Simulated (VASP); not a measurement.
**MoPbO4 (Wulfenite): cell size against the level of theory**

Aim: relax MoPbO4 (Wulfenite) at several levels and hold each cell against experiment. The levels: LDA, PBEsol, r2SCAN, r2SCAN + rVV10, BLYP + D3(BJ) and rev-vdW-DF2. The start is a cell from a database of measured crystal structures.

Method: LDA; plane waves and PAW (Mo_sv, Pb_d, O), in the first sound run; inputs show where later runs differ, in VASP 6.6.1.

**What experiment says.**

“Formation mechanisms and environmental influences on the crystal growth of wulfenite” (2024, pmc:11035673) reports for PbMoO4, scheelite-type tetragonal, by single-crystal XRD (natural tabular crystal, Mezica mine, 293 K): lattice constant a (a, tabular specimen) 5.4347 ± 0.0005 Å [natural mineral crystal; only very rare substitutions possible]; lattice constant c (c, tabular specimen) 12.1085 ± 0.0013 Å [natural mineral crystal; only very rare substitutions possible].

### Step 1. Starting point

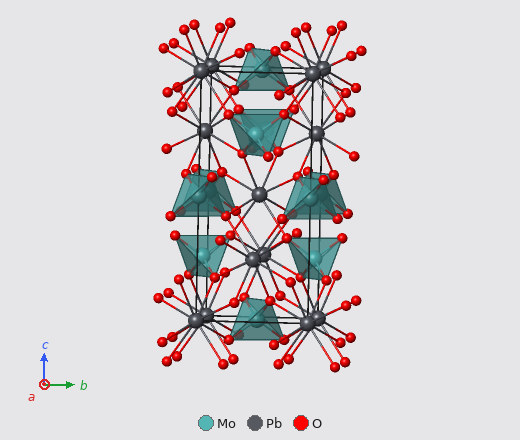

The cell as given, slightly off an axis (molybdenum teal, lead dark grey, oxygen red). This picture shows the conventional cell, with its axes. Some periodic images of atoms are drawn too.

As a file:

```cif
data_structure
_symmetry_space_group_name_H-M 'P 1'
_symmetry_Int_Tables_number 1
_cell_length_a 5.4312
_cell_length_b 5.4312
_cell_length_c 7.1687
_cell_angle_alpha 112.260
_cell_angle_beta 112.260
_cell_angle_gamma 90.000
_cell_volume 178.56
loop_
_atom_site_label
_atom_site_type_symbol
_atom_site_fract_x
_atom_site_fract_y
_atom_site_fract_z
_atom_site_occupancy
Mo1 Mo 0.25000 0.75000 0.50000 1
Mo2 Mo 0.50000 0.50000 0.00000 1
Pb3 Pb 0.75000 0.25000 0.50000 1
Pb4 Pb 0.00000 0.00000 0.00000 1
O5 O 0.09590 0.69450 0.66220 1
O6 O 0.44450 0.81630 0.16220 1
O7 O 0.56630 0.96770 0.66220 1
O8 O 0.71770 0.34590 0.16220 1
O9 O 0.65410 0.55550 0.83780 1
O10 O 0.30550 0.43370 0.33780 1
O11 O 0.18370 0.28230 0.83780 1
O12 O 0.03230 0.90410 0.33780 1
```

### Step 2. Relaxation with LDA

Properties are meant for the cell that this level of theory prefers, so cell and atoms are relaxed first (ISIF = 3) until forces and stress are small; EDIFFG sets the threshold. LDA, the lowest rung, knows the local density alone.

Input file INCAR:

```
SYSTEM = MoPbO4
PREC = Accurate
ENCUT = 560
EDIFF = 1E-06
NELM = 100
ISMEAR = -1
SIGMA = 0.05
LREAL = .FALSE.
ALGO = Normal
GGA = CA
NBANDS = 64
LASPH = .TRUE.
LORBIT = 11
LWAVE = .FALSE.
LCHARG = .FALSE.
KPAR = 8
IBRION = 2
NSW = 60
ISIF = 3
EDIFFG = -0.01
```

Input file POSCAR:

```
MoPbO4
1.0
   -5.4312000000      0.0000000000      0.0000000000
    0.0000000000      5.4312000000      0.0000000000
    2.7156000000     -2.7156000000     -6.0532500000
Mo Pb O
2 2 8
Direct
    0.2500000000      0.7500000000      0.5000000000
    0.5000000000      0.5000000000      0.0000000000
    0.7500000000      0.2500000000      0.5000000000
    0.0000000000      0.0000000000      0.0000000000
    0.0959000000      0.6945000000      0.6622000000
    0.4445000000      0.8163000000      0.1622000000
    0.5663000000      0.9677000000      0.6622000000
    0.7177000000      0.3459000000      0.1622000000
    0.6541000000      0.5555000000      0.8378000000
    0.3055000000      0.4337000000      0.3378000000
    0.1837000000      0.2823000000      0.8378000000
    0.0323000000      0.9041000000      0.3378000000
```

Input file KPOINTS:

```
Automatic mesh
0
Gamma
4 4 4
0 0 0
```

Potentials, in the order of the species: Mo_sv, Pb_d and O (PBE family, release 64).

Command:

```sh
$ mpirun -np 8 vasp_std
```

What it wrote:

```text
[banner, memory and clock lines left out]
running    8 mpi-ranks, on    1 nodes
 distrk:  each k-point on    1 cores,    8 groups
 distr:  one band on    1 cores,    1 groups

 POSCAR found type information on POSCAR MoPbO
 POSCAR found :  3 types and      12 ions
|                                                                             |
|           W    W    AA    RRRRR   N    N  II  N    N   GGGG   !!!           |
|           W    W   A  A   R    R  NN   N  II  NN   N  G    G  !!!           |
|           W    W  A    A  R    R  N N  N  II  N N  N  G       !!!           |
|           W WW W  AAAAAA  RRRRR   N  N N  II  N  N N  G  GGG   !            |
|           WW  WW  A    A  R   R   N   NN  II  N   NN  G    G                |
|           W    W  A    A  R    R  N    N  II  N    N   GGGG   !!!           |
|                                                                             |
|     For optimal performance we recommend to set                             |
|       NCORE = 2 up to number-of-cores-per-socket                            |
|     NCORE specifies how many cores store one orbital (NPAR=cpu/NCORE).      |
|     This setting can greatly improve the performance of VASP for DFT.       |
|     The default, NCORE=1 might be grossly inefficient on modern             |
|     multi-core architectures or massively parallel machines. Do your        |
|     Unfortunately you need to use the default for GW and RPA                |
|     calculations (for HF NCORE is supported but not extensively tested      |
|     yet).                                                                   |
|                                                                             |

|                                                                             |
|               ----> ADVICE to this user running VASP <----                  |
|                                                                             |
|     You enforced a specific xc type in the INCAR file but a different       |
|     [... a line on the potential file left out ...]
|     I HOPE YOU KNOW WHAT YOU ARE DOING!                                     |
|                                                                             |

 LDA part: xc-table for (Slater(with rela. corr.)+CA(PZ))
 , standard interpolation
 POSCAR, INCAR and KPOINTS ok, starting setup
 FFT: planning ... GRIDC
 FFT: planning ... GRID_SOFT
 FFT: planning ... GRID
 WAVECAR not read
 entering main loop
       N       E                     dE             d eps       ncg     rms          rms(c)
DAV:   1     0.151433166396E+04    0.15143E+04   -0.55627E+04  1800   0.189E+03
DAV:   2     0.117263614818E+03   -0.13971E+04   -0.13311E+04  1992   0.549E+02
DAV:   3    -0.107491614246E+03   -0.22476E+03   -0.21782E+03  2304   0.228E+02
DAV:   4    -0.120145536466E+03   -0.12654E+02   -0.12581E+02  2432   0.585E+01
DAV:   5    -0.120541397466E+03   -0.39586E+00   -0.39522E+00  2472   0.961E+00    0.889E+01
DAV:   6    -0.103706494192E+03    0.16835E+02   -0.13027E+02  2448   0.537E+01    0.162E+01
DAV:   7    -0.101477036718E+03    0.22295E+01   -0.37139E+01  2120   0.316E+01    0.255E+01
DAV:   8    -0.100455928153E+03    0.10211E+01   -0.37031E+00  2168   0.111E+01    0.542E+00
DAV:   9    -0.100411807766E+03    0.44120E-01   -0.50576E-01  2520   0.323E+00    0.134E+00
DAV:  10    -0.100412405123E+03   -0.59736E-03   -0.64943E-02  2256   0.189E+00    0.886E-01
DAV:  11    -0.100409354763E+03    0.30504E-02   -0.77025E-03  2304   0.564E-01    0.530E-02
DAV:  12    -0.100409411523E+03   -0.56760E-04   -0.98847E-04  2688   0.223E-01    0.504E-02
DAV:  13    -0.100409409086E+03    0.24372E-05   -0.54860E-05  2456   0.464E-02    0.240E-02
DAV:  14    -0.100409408365E+03    0.72126E-06   -0.29504E-05  2528   0.392E-02    0.599E-03
DAV:  15    -0.100409407623E+03    0.74115E-06   -0.35158E-06  1816   0.160E-02
   1 F= -.10040941E+03 E0= -.10040941E+03  d E =-.100409E+03
 curvature:   0.00 expect dE= 0.000E+00 dE for cont linesearch  0.000E+00
 trial: gam= 0.00000 g(F)=  0.117E-01 g(S)=  0.148E+00 ort = 0.000E+00 (trialstep = 0.100E+01)
 search vector abs. value=  0.160E+00
 bond charge predicted
       N       E                     dE             d eps       ncg     rms          rms(c)
DAV:   1    -0.102209092528E+03   -0.17997E+01   -0.51691E+01  2232   0.543E+01    0.157E+01
DAV:   2    -0.100631908522E+03    0.15772E+01   -0.39999E+00  1968   0.141E+01    0.309E+00
DAV:   3    -0.100483818346E+03    0.14809E+00   -0.96124E-01  2544   0.561E+00    0.104E+00
DAV:   4    -0.100465367882E+03    0.18450E-01   -0.80118E-02  2608   0.214E+00    0.161E+00
DAV:   5    -0.100465173210E+03    0.19467E-03   -0.39843E-02  2752   0.178E+00    0.437E-01
DAV:   6    -0.100462452004E+03    0.27212E-02   -0.17482E-02  2384   0.733E-01    0.339E-01
DAV:   7    -0.100462532461E+03   -0.80457E-04   -0.14472E-03  2296   0.197E-01    0.251E-02
DAV:   8    -0.100462531694E+03    0.76699E-06   -0.67480E-05  2592   0.676E-02    0.177E-02
DAV:   9    -0.100462525092E+03    0.66016E-05   -0.35079E-05  2616   0.367E-02    0.302E-03
DAV:  10    -0.100462525293E+03   -0.20092E-06   -0.34389E-06  1696   0.120E-02
   2 F= -.10046253E+03 E0= -.10046253E+03  d E =-.531177E-01
[... from here on, the cycles between the ionic steps are left out ...]
   3 F= -.10046995E+03 E0= -.10046995E+03  d E =-.605386E-01
   4 F= -.10051452E+03 E0= -.10051452E+03  d E =-.445695E-01
   5 F= -.10051624E+03 E0= -.10051624E+03  d E =-.462961E-01
   6 F= -.10051625E+03 E0= -.10051625E+03  d E =-.462990E-01
   7 F= -.10051794E+03 E0= -.10051794E+03  d E =-.169756E-02
   8 F= -.10051912E+03 E0= -.10051912E+03  d E =-.287688E-02
   9 F= -.10052003E+03 E0= -.10052003E+03  d E =-.905927E-03
  10 F= -.10052234E+03 E0= -.10052234E+03  d E =-.322141E-02
  11 F= -.10052517E+03 E0= -.10052517E+03  d E =-.604714E-02
  12 F= -.10052365E+03 E0= -.10052365E+03  d E =-.452797E-02
  13 F= -.10052572E+03 E0= -.10052572E+03  d E =-.659786E-02
  14 F= -.10052745E+03 E0= -.10052745E+03  d E =-.173089E-02
  15 F= -.10053144E+03 E0= -.10053144E+03  d E =-.572100E-02
  16 F= -.10053384E+03 E0= -.10053384E+03  d E =-.811708E-02
  17 F= -.10053609E+03 E0= -.10053609E+03  d E =-.224930E-02
  18 F= -.10053777E+03 E0= -.10053777E+03  d E =-.393292E-02
  19 F= -.10053792E+03 E0= -.10053792E+03  d E =-.408765E-02
  20 F= -.10053884E+03 E0= -.10053884E+03  d E =-.917140E-03
  21 F= -.10054032E+03 E0= -.10054032E+03  d E =-.239981E-02
  22 F= -.10054039E+03 E0= -.10054039E+03  d E =-.246661E-02
  23 F= -.10054073E+03 E0= -.10054073E+03  d E =-.334413E-03
  24 F= -.10054076E+03 E0= -.10054076E+03  d E =-.371960E-03
  25 F= -.10054076E+03 E0= -.10054076E+03  d E =-.371904E-03
  26 F= -.10054079E+03 E0= -.10054079E+03  d E =-.302762E-04
 ZBRENT: can't locate minimum, use default step
 trial-energy change:   -0.000030  1 .order   -0.000031   -0.000031   -0.000030
 step:   1.6764(harm=  9.6889)  dis= 0.00082  next Energy=  -100.541124 (dE=-0.361E-03)
 bond charge predicted
       N       E                     dE             d eps       ncg     rms          rms(c)
DAV:   1    -0.100540838268E+03   -0.44511E-04   -0.32860E-02  1888   0.782E-01    0.392E-02
DAV:   2    -0.100540884725E+03   -0.46457E-04   -0.68721E-04  2384   0.137E-01    0.214E-02
DAV:   3    -0.100540875906E+03    0.88185E-05   -0.18606E-05  2528   0.252E-02    0.104E-02
DAV:   4    -0.100540873395E+03    0.25117E-05   -0.58982E-06  2056   0.163E-02    0.330E-03
DAV:   5    -0.100540873480E+03   -0.85289E-07   -0.13293E-06  1208   0.727E-03
  27 F= -.10054087E+03 E0= -.10054087E+03  d E =-.110284E-03
 curvature:  -1.30 expect dE=-0.637E-04 dE for cont linesearch -0.510E-04
 trial: gam=-0.06448 g(F)=  0.363E-04 g(S)=  0.126E-04 ort = 0.557E-04 (trialstep = 0.671E+00)
 search vector abs. value=  0.421E-04
 reached required accuracy - stopping structural energy minimisation
```

It took 8.8 min on 8 MPI ranks of AMD EPYC 7R43, shared host; peak memory 2.9 GiB; 69 min of CPU time.

The logs omit lines about the potential files and the build; timing stands in the text.

OUTCAR, selected parts (step 2):

```text
ion  position               nearest neighbor table
   1  0.250  0.750  0.500-   5 1.77  12 1.77  10 1.77   7 1.77
   2  0.500  0.500  0.000-   8 1.77   9 1.77   6 1.77  11 1.77
   3  0.750  0.250  0.500-   6 2.61   8 2.61   9 2.61  11 2.61   7 2.63  10 2.63   5 2.63  12 2.63
                             4 4.07   4 4.07   4 4.07   4 4.07
   4  0.000  0.000  0.000-   5 2.61   7 2.61  10 2.61  12 2.61   9 2.63   6 2.63  11 2.63   8 2.63
                             3 4.07   3 4.07   3 4.07   3 4.07
   5  0.096  0.694  0.662-   1 1.77   4 2.61   3 2.63
   6  0.444  0.816  0.162-   2 1.77   3 2.61   4 2.63
   7  0.566  0.968  0.662-   1 1.77   4 2.61   3 2.63
   8  0.718  0.346  0.162-   2 1.77   3 2.61   4 2.63
   9  0.654  0.556  0.838-   2 1.77   3 2.61   4 2.63
  10  0.306  0.434  0.338-   1 1.77   4 2.61   3 2.63
  11  0.184  0.282  0.838-   2 1.77   3 2.61   4 2.63
  12  0.032  0.904  0.338-   1 1.77   4 2.61   3 2.63

  LATTYP: Found a body centered tetragonal cell.
 ALAT       =     5.4312000000
 C/A-ratio  =     2.2290653999

 Subroutine GETGRP returns: Found  8 space group operations
 (whereof  4 operations were pure point group operations)

The static configuration has the point symmetry S_4 .
 The point group associated with its full space group is C_4h.

 Found     14 irreducible k-points:

   k-points           NKPTS =     14   k-points in BZ     NKDIM =     14   number of bands    NBANDS=     64

   dimension x,y,z NGX =    42 NGY =   42 NGZ =   56
   dimension x,y,z NGXF=    84 NGYF=   84 NGZF=  112

   ENCUT  =  560.0 eV  41.16 Ry    6.42 a.u.  10.48 10.48 13.83*2*pi/ulx,y,z

   NELECT =     104.0000    total number of electrons

 k-points in reciprocal lattice and weights: Automatic mesh
   0.00000000  0.00000000  0.00000000       0.016
   0.25000000  0.00000000  0.00000000       0.125
   0.50000000  0.00000000  0.00000000       0.062
   0.25000000  0.25000000  0.00000000       0.125
   0.50000000  0.25000000  0.00000000       0.125
   0.25000000  0.50000000  0.25000000       0.125
  -0.25000000  0.25000000  0.00000000       0.062
   0.50000000  0.50000000  0.00000000       0.031
   0.00000000  0.00000000  0.25000000       0.031
[...]
0.50000000  0.50000000  0.25000000       0.031
   0.00000000  0.00000000  0.50000000       0.016

 average (electrostatic) potential at core
       1 -77.7773       2 -77.7773       3 -91.1978       4 -91.1978       5 -70.0717
       6 -70.0717       7 -70.0717       8 -70.0717       9 -70.0717      10 -70.0717
      11 -70.0717      12 -70.0717

 E-fermi :   5.2345

 k-point     1 :       0.0000    0.0000    0.0000
  band No.  band energies     occupation
    ...
     48       2.6732      2.00000
     49       3.0599      2.00000
     50       3.0696      2.00000
     51       3.0696      2.00000
     52       3.3101      2.00000
     53       6.7538      0.00000
     54       7.1272      0.00000
     55       7.5060      0.00000
     56       7.8363      0.00000
     57       8.8375      0.00000
    ...

 k-point     2 :       0.2500    0.0000    0.0000
  band No.  band energies     occupation
    ...
     48       2.7444      2.00000
     49       2.8579      2.00000
     50       2.9432      2.00000
     51       3.0216      2.00000
     52       3.4610      2.00000
     53       6.7768      0.00000
     54       7.1451      0.00000
     55       7.3117      0.00000
     56       7.4291      0.00000
     57       8.4627      0.00000
    ...

 k-point     3 :       0.5000    0.0000    0.0000
  band No.  band energies     occupation
    ...
     48       2.5041      2.00000
     49       2.7313      2.00000
     50       2.7771      2.00000
     51       3.2194      2.00000
     52       3.9102      2.00000
     53       6.4503      0.00000
     54       7.0651      0.00000
     55       7.3363      0.00000
     56       7.3948      0.00000
     57       8.2243      0.00000
    ...

  Total       -0.0190664     -0.0190664      0.0491156      0.0000001      0.0000000      0.0000000
  in kB       -0.1808822     -0.1808822      0.4659586      0.0000005      0.0000000      0.0000000
  external PRESSURE =       0.0347314 kB  Pullay stress =       0.0000000 kB

  energy-cutoff  :      560.00
  volume of cell :      168.88
      direct lattice vectors                 reciprocal lattice vectors
    -5.380873359 -0.000000007 -0.000000000    -0.185843437 -0.000000000 -0.085722125
    -0.000000007  5.380873359 -0.000000000    -0.000000000  0.185843437 -0.085722125
     2.690436683 -2.690436676 -5.832799885     0.000000000 -0.000000000 -0.171444250

 POSITION                                       TOTAL-FORCE (eV/Angst)
 -----------------------------------------------------------------------------------
     -0.00000      2.69044     -2.91640        -0.000000      0.000000      0.000000
     -0.00000      0.00000     -5.83280        -0.000000      0.000000      0.000000
     -2.69044     -0.00000     -2.91640        -0.000000      0.000000      0.000000
      2.69044      2.69044     -5.83280        -0.000000      0.000000      0.000000
      1.24431      1.89013     -3.89822         0.004028      0.006183      0.006295
     -1.89013      3.93474     -0.98182        -0.006183      0.004028      0.006295
     -1.24431      3.49075     -3.89822        -0.004028     -0.006183      0.006295
     -3.49075      1.44613     -0.98182         0.006183     -0.004028      0.006295
     -1.24431      0.80031     -4.85098        -0.004028     -0.006183     -0.006295
     -0.80031      1.44613     -1.93458         0.006183     -0.004028     -0.006295
      1.24431     -0.80031     -4.85098         0.004028      0.006183     -0.006295
      0.80031      3.93474     -1.93458        -0.006183      0.004028     -0.006295
 -----------------------------------------------------------------------------------
    total drift:                               -0.000000     -0.000000     -0.000000

  FREE ENERGIE OF THE ION-ELECTRON SYSTEM (eV)
  ---------------------------------------------------
  free  energy   TOTEN  =      -100.5408734799 eV

  energy  without entropy=     -100.5408734798  energy(sigma->0) =     -100.54087348

 reached required accuracy - stopping structural energy minimisation

 total charge
# of ion       s       p       d       tot
------------------------------------------
    1        2.461   6.361   4.068  12.890
    2        2.461   6.361   4.068  12.890
    3        1.517   0.363   9.873  11.753
    4        1.517   0.363   9.873  11.753
    5        1.572   3.413   0.000   4.986
    6        1.572   3.413   0.000   4.986
    7        1.572   3.413   0.000   4.986
    8        1.572   3.413   0.000   4.986
    9        1.572   3.413   0.000   4.986
   10        1.572   3.413   0.000   4.986
   11        1.572   3.413   0.000   4.986
   12        1.572   3.413   0.000   4.986
--------------------------------------------------
tot         20.535  40.754  27.882  89.171

[... 3 further parts left out ...]
```

CONTCAR:

```
MoPbO4
   1.00000000000000
    -5.3808733594209563   -0.0000000066025590   -0.0000000000000000
    -0.0000000066025590    5.3808733594209563   -0.0000000000000000
     2.6904366830117574   -2.6904366764091985   -5.8327998853203908
  Mo              Pb              O
     2     2     8
Direct
     0.2500000000000000    0.7500000000000000    0.5000000000000000
     0.5000000000000000    0.5000000000000000    1.0000000000000000
     0.7500000000000000    0.2500000000000000    0.5000000000000000
     0.0000000000000000    1.0000000000000000    1.0000000000000000
     0.1029175502675706    0.6854313099010465    0.6683270247138274
     0.4354313099010468    0.8154094744462566    0.1683270247138272
     0.5654094744462566    0.9828957148127805    0.6683270247138274
     0.7328957148127805    0.3529175502675705    0.1683270247138272
     0.6470824497324296    0.5645686900989535    0.8316729752861726
     0.3145686900989532    0.4345905255537433    0.3316729752861729
     0.1845905255537434    0.2671042851872194    0.8316729752861726
     0.0171042851872195    0.8970824497324296    0.3316729752861729
```

This run has no spin polarisation, although Mo can carry a moment. The gap is read on the k-mesh alone, so it is an upper bound where the band edges lie off the mesh. The PAW data sets were made with PBE, though LDA sets exist; this is a small mismatch. The run keeps the 8 symmetry operations of its start, so it cannot find a distortion of lower symmetry.

(Part 1 of 4 ends here.)

[Lines on the potential files, build, host, timing and source positions are cut from VASP's logs without a mark.]

[Logs are printed without paths, hosts, clocks, repeated set-up lines and the standing remarks that a program may print on its own settings, such as how far it seeks lower states.]

[Hosts, paths, dates, database ids (printed as entryN), source tags and the programs' standing remarks are cut or masked in the printed files.]

[A measured line is paired with the nearest computed mode of its activity, which favours agreement.]

[In band tables of VASP the shares of atoms and orbitals are scaled to a sum of 1 inside the atoms' spheres.]
